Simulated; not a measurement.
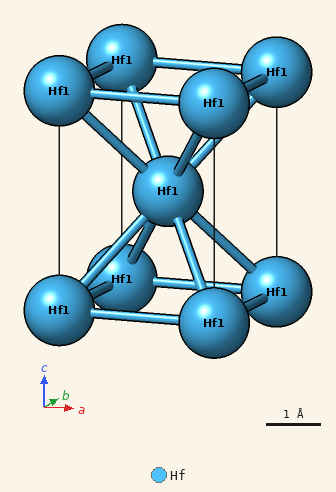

Fig. 1: The structure as given in the input (ball-and-stick view of the cell 2 times as large as that of the calculation, set on its symmetry axes, seen slightly off an axis; atoms are numbered from 1 in the order of the input). An atom can appear more than once, as a periodic image. Near neighbours in the periodic cell (some may lie outside the picture): Hf has 12 Hf at 3.06 to 3.14 Å.

# Hf: single-point calculation

The run: single-point calculation of Hf (I4/mmm, 1 atom in the cell). Method and program: DFT PBEsol, scalar-relativistic, plane waves, PAW, no spin polarisation.

The structure derives from an entry of the Crystallography Open Database. It belongs to a series of runs on one base structure; here: strain -0.0500 x Voigt [1, 0, 0, 0, 0, 0], atoms carried along. Figures and captions count atoms from 1; the log counts them from 0 in places.

## Input file
```yaml
crystal:
  lattice:
    - [0.0, 2.22, 2.22]
    - [2.109, 0.0, 2.22]
    - [2.109, 2.22, 0.0]
  atoms:
    - { symbol: Hf, position: [0.0, 0.0, 0.0] }
basis:
  ecutwfc: 420
kpoints:
  mp_grid: { grid: [18, 18, 18] }
hamiltonian:
  xc: pbesol
scf:
  occupations: { method: gaussian, width: 0.15 }
output:
  forces: true
  stress: true
  eigenvalues: true
  write_density: true
  write_potential: true
  elf: true
  volumetric_format: npy
```

Machine: 1 thread of Arm Neoverse V1, 24 GiB of memory available, shared host.

Launch command:
```bash
dft run input.yaml --threads 1 --pin off --max-ram 2560MiB --backend cpu --events-out ev --progress --plain --runs-dir out
```

## Log
```
Engine: dft, aarch64-unknown-linux-gnu
Pseudopotentials: kind: paw
Pseudopotential: Hf, paw, valence charge 26, recommended cutoff 420 eV (normal), Hf.paw
Functional definition: PBEsol
  exchange = pbesol_x
  correlation = pbesol_c
Crystal: 1 atoms, lattice volume = 20.788 Å³
Basis set: ecut = 420 eV, 395 PW (Γ), exchange–correlation on 48×48×48 points (8 copies of the dense FFT grid, shifted against one another)
Bands: 17, of which v1, the nominal top of the filled ones, is band 13 counted from 1 (12 counted from 0)
Symmetry: 16 space group operations
Space group: I4/mmm (ITA 139), of the structure as read, at distance tolerance 2.7e-5 Å
k-points: 480 of 5832
Non-local potential: Hf, projectors of the file, l = 0: 3, l = 1: 2, l = 2: 2, l = 3: 3
PAW form: soft (Blöchl's): semilocal exchange-correlation on the pseudo side does not see the compensation charge
PAW frozen core: Hf, regenerated for the run's functional, and the local potential with it (the file was generated under x = pbe(κ = 0.804, μ = 0.2195149727645171), c = pbe(β = 0.06672455060314922))
PAW one-centre angular grid: Hf, 590 points (default); XC on 64 Gauss nodes
Initial density: superposition of atomic densities (neutral atoms: chi_scale 0, normalization atom), corrected by the library's trained network
Initial wavefunctions: pseudopotential atomic-orbital guess
Functional: x = pbesol(κ = 0.804, μ = 0.12345679012345678), c = pbesol(β = 0.046)
SCF iter   1: F=—  HF=-15597.948307 eV  |F-HF|=—  |Δ(HF+E_count)|=         —  Δρ=2.65e-3  dr2=6.50e-4  ethr=1.77e-3  ⟨swp⟩=4.9  Hψ=34245  notcnv=0
preconditioner: auto → Kerker (q_TF=auto, 2.832 Å⁻¹)  [metal: Δε(μ)=0.002 eV  Ē_g=18.618 eV  σ=0.150 eV  W_gap=0.01  n_scr=12 (ndim 8)  ℏωp=39.9 eV  f_vac=0.000  D(μ)=1.42/eV (n_scr^D=14)]
SCF iter   2: F=—  HF=-15597.948342 eV  |F-HF|=—  |Δ(HF+E_count)|=   3.53e-5  Δρ=1.50e-3  dr2=1.85e-4  ethr=2.50e-6  ⟨swp⟩=2.1  Hψ=17062  notcnv=0
SCF iter   3: F=—  HF=-15597.948434 eV  |F-HF|=—  |Δ(HF+E_count)|=   9.16e-5  Δρ=6.86e-4  dr2=5.84e-5  ethr=7.10e-7  ⟨swp⟩=2.1  Hψ=11790  notcnv=0
SCF iter   4: F=—  HF=-15597.948430 eV  |F-HF|=—  |Δ(HF+E_count)|=   3.63e-6  Δρ=1.17e-4  dr2=2.14e-6  ethr=2.24e-7  ⟨swp⟩=2.0  Hψ=13829  notcnv=0
SCF iter   5: F=—  HF=-15597.948433 eV  |F-HF|=—  |Δ(HF+E_count)|=   2.91e-6  Δρ=3.84e-5  dr2=1.80e-7  ethr=8.23e-9  ⟨swp⟩=2.0  Hψ=14409  notcnv=0
SCF iter   6: F=-15597.948433 eV  HF=-15597.948433 eV  |F-HF|=8.01e-9  |Δ(HF+E_count)|=   2.72e-8  Δρ=1.33e-5  dr2=2.61e-8  ethr=3.85e-10  ⟨swp⟩=7.4  Hψ=48152  notcnv=0
SCF 1 converged in 6 iterations: F = -15597.948433 eV  dr2 = 2.61e-8
  greatest PAW one-centre occupation: 0.998 electrons in one spin orbital (limit 2), on the Hf atom at site 0 (counted from 0), in its partial waves of l = 0
```

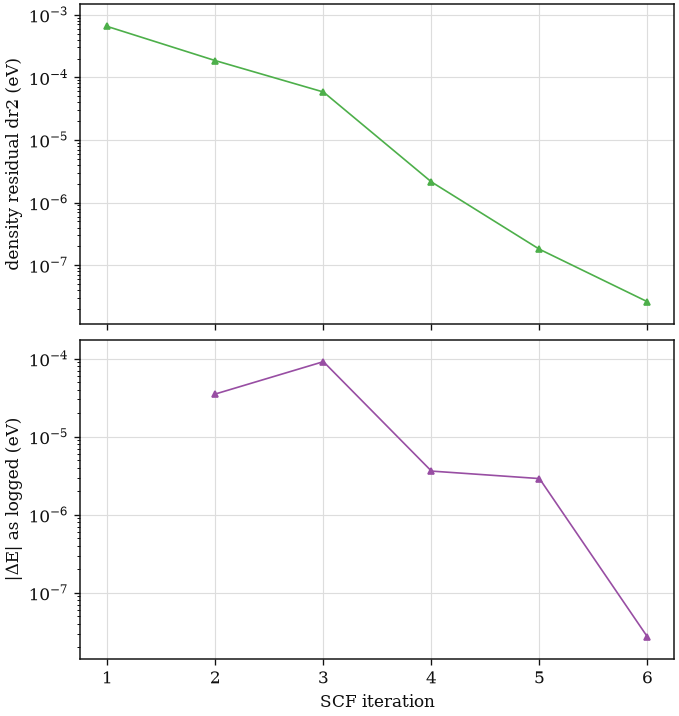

Fig. 2: Convergence of the self-consistent field: density residual dr2 and size of the energy change against the SCF iteration. The residual falls at every step.

```
SCF converged after 6 iterations
Free energy (F): -15597.948433 eV
Harris-Foulkes:  -15597.948433 eV  (|F-HF|=8.01e-9)
Internal energy: -15597.932476 eV  (E = F + TS)
E sigma→0 (E₀):  -15597.940455 eV
Entropy (-TS):   -0.015958 eV (-15.958 meV/atom)
Fermi energy:    21.218427 eV
--- Per-component energies (eV) ---
  E_band       = 79.573745
  E_kinetic    = 427.444059
  E_local      = -4878.557701  (includes V_loc(G=0)·N_el)
  E_nonlocal   = -1238.418756
  E_hartree    = 2309.458990
  E_xc         = -298.735241
  E_vxc        = -267.256928  (∫ρ·V_xc dr)
  E_paw        = -6807.975530  (= ΣΔE_a)
  E_vpaw       = 1417.456784  (= ΣTr[D̂ρ^β])
  E_aug_tail   = -0.000001  (compensation charges beyond the density's cutoff)
  E_ewald      = -5112.399387
  E_core_change = 1.251092  (= ΣΔE_core)
  E_smearing   = -0.015958  (= −TS)
  E_closure    = -0.000000  (closes the sum)
  Σ components = -15597.948433   (vs F -15597.948433, Δ=0.00e0)
--- Forces (eV/Å), atoms counted from 1 ---
  atom   1  Hf    -0.00000000    -0.00000000    -0.00000000
  max |Σ_I F_I| component: 2.96e-30 eV/Å
--- Stress (GPa, compression-positive) ---
        5.953641       0.000000      -0.000000
        0.000000       3.300217      -0.000000
       -0.000000      -0.000000       3.300217
  P = ⅓ Tr σ = 4.1847 GPa (41.847 kbar)
--- Band table (eV; the first three rows and the last of 480) ---
  k-point 0: bands = ["-40.2985", "-8.4949", "-8.4949", "-8.4886", "9.7368", "9.7650", "9.7650", "9.7760", "9.8570", "9.8570", "9.8614", "13.7659", "22.4359", "22.4359", "23.0398", "25.1955", "26.0850"]
  k-point 1: bands = ["-40.2959", "-8.5269", "-8.5002", "-8.4938", "9.7388", "9.7653", "9.7665", "9.7766", "9.8544", "9.8556", "9.8599", "13.8846", "22.3784", "22.4923", "23.0356", "25.1444", "26.0062"]
  k-point 2: bands = ["-40.2883", "-8.6240", "-8.5156", "-8.5028", "9.7441", "9.7657", "9.7709", "9.7794", "9.8473", "9.8483", "9.8592", "14.2291", "22.1501", "22.6324", "23.1084", "25.0420", "25.8165"]
  k-point 479: bands = ["-40.1873", "-9.1973", "-9.0790", "-8.9074", "9.7823", "9.7841", "9.7851", "9.8080", "9.8087", "9.8102", "9.8356", "19.3076", "20.3959", "21.1693", "24.2579", "28.3905", "30.4651"]
```

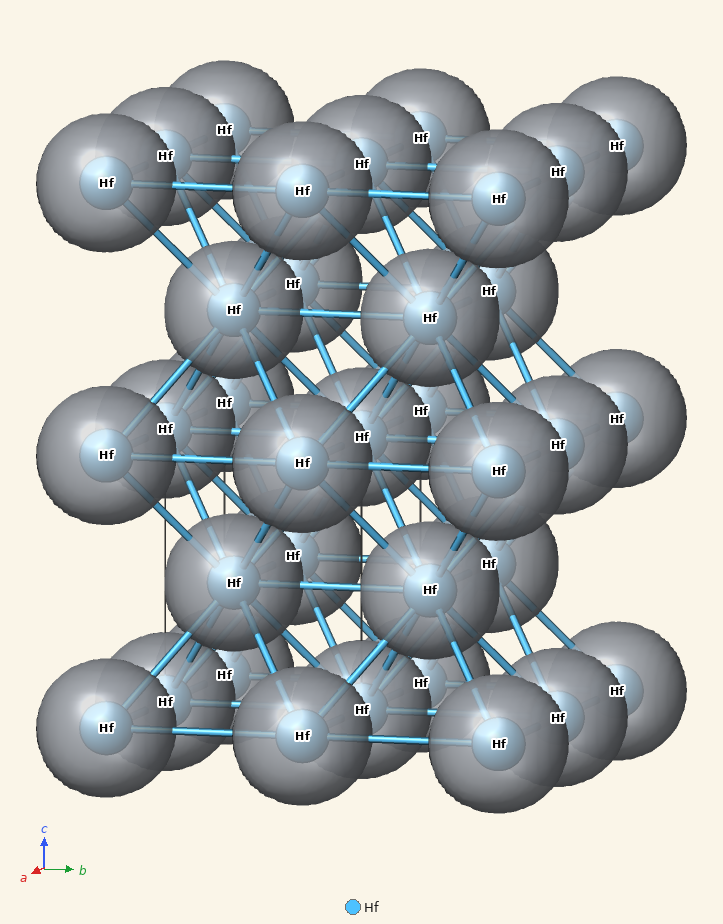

Fig. 3: Isosurface of the valence charge density (pseudo) at 0.5 e/Å³ (grey), seen slightly off an axis. Sticks mark near contacts. The outline is the cell set on symmetry axes. At this value the density breaks into separate islands; it holds about 85 % of the electrons treated as valence (semicore included). It is pinched off along the Hf–Hf (3.06 Å) and Hf–Hf (3.14 Å) contacts. On the grid the lowest density along these lines, outside the cores, is 0.21 e/Å³ (Hf–Hf, 3.06 Å) and 0.21 e/Å³ (Hf–Hf, 3.14 Å). In a PAW calculation such maps are meaningful between the atoms, not at the nuclei.

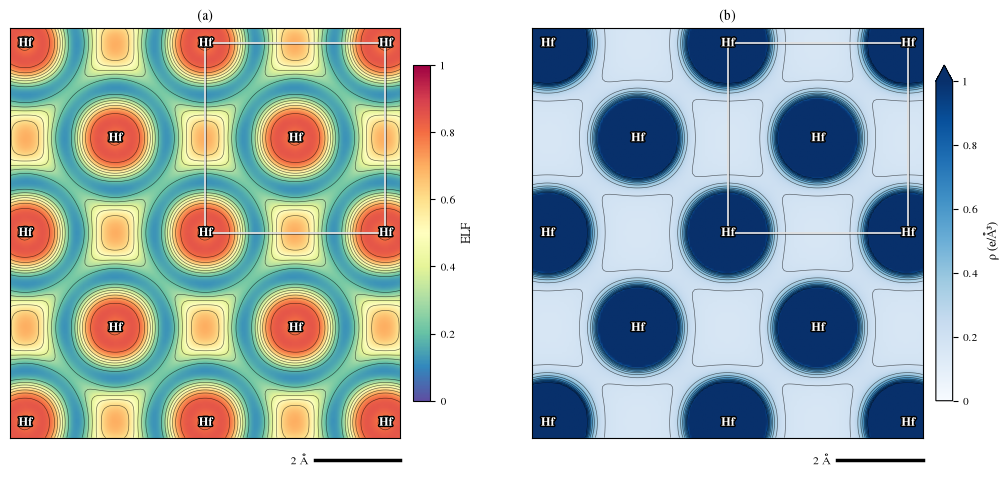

Fig. 4: (a) ELF; (b) valence electron density on the (11̄0) plane of the conventional cell. Hf–Hf (3.06 Å): ρ is about 0.21 e/Å³ halfway; the ELF is about 0.25 at the midpoint (no localised pair between them). Away from the nuclei the density in this plane falls to 0.16 e/Å³ at its lowest.  The strong features right at Hf lie inside the PAW spheres (semicore, d or f shells) and say nothing about bonding.

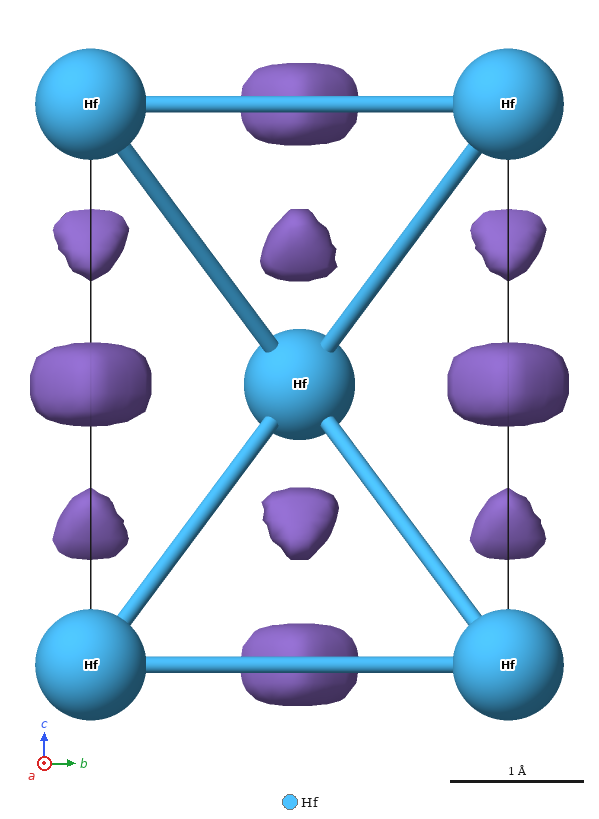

Fig. 5: Isosurface of the electron localisation function at 0.6 (purple), seen along the a axis. Only the valence region is drawn (cores and ρ < 0.01 e/Å³ removed). Sticks mark near contacts. The outline is the cell set on symmetry axes. Profiles from the grid: Hf–Hf (3.06 Å): the ELF is about 0.25 at the midpoint (no localised pair between them). Hf–Hf (3.14 Å): the ELF is about 0.25 at the midpoint (no localised pair between them).

## Key numbers

- outcome: converged
- space group (tolerance 0.01 Å): I4/mmm (139)
- electrons treated: 26
- free energy: −15597.9484 eV
- Fermi energy: 21.218 eV
- gap on the k-point mesh: none (metallic)
- pressure: 4.18 GPa
- largest force (length of the vector): under 0.001 eV/Å
- wall time: 13 s
- peak memory: 0.42 GiB

## Notes

Spin–orbit coupling is left out, which matters for Hf.
